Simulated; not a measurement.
# The crystal structure of CaTcO₃

CaTcO₃ in the orthorhombic space group Pnma; a = 5.543 Å, b = 7.620 Å and c = 5.305 Å. Cell and atoms were relaxed with PBEsol.

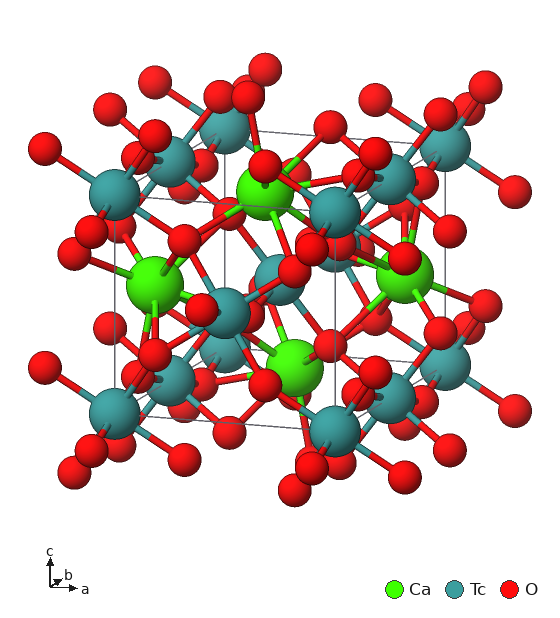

The frame is the conventional cell. Atoms beyond the cell are drawn where they complete the neighbours of those inside.

**How many O atoms surround each Ca, and how far away?** Eight O, 2.29–2.66 Å away.

**How many O atoms surround each Tc, and how are they arranged?** Six O, at the corners of an octahedron, 1.97–1.99 Å away.

The run (cell relaxation, PBEsol, CaTcO3, 20 atoms, k-mesh 8×6×8, cutoff 500 eV) took 5.8 min on 8 threads of Arm Neoverse V1, shared host.
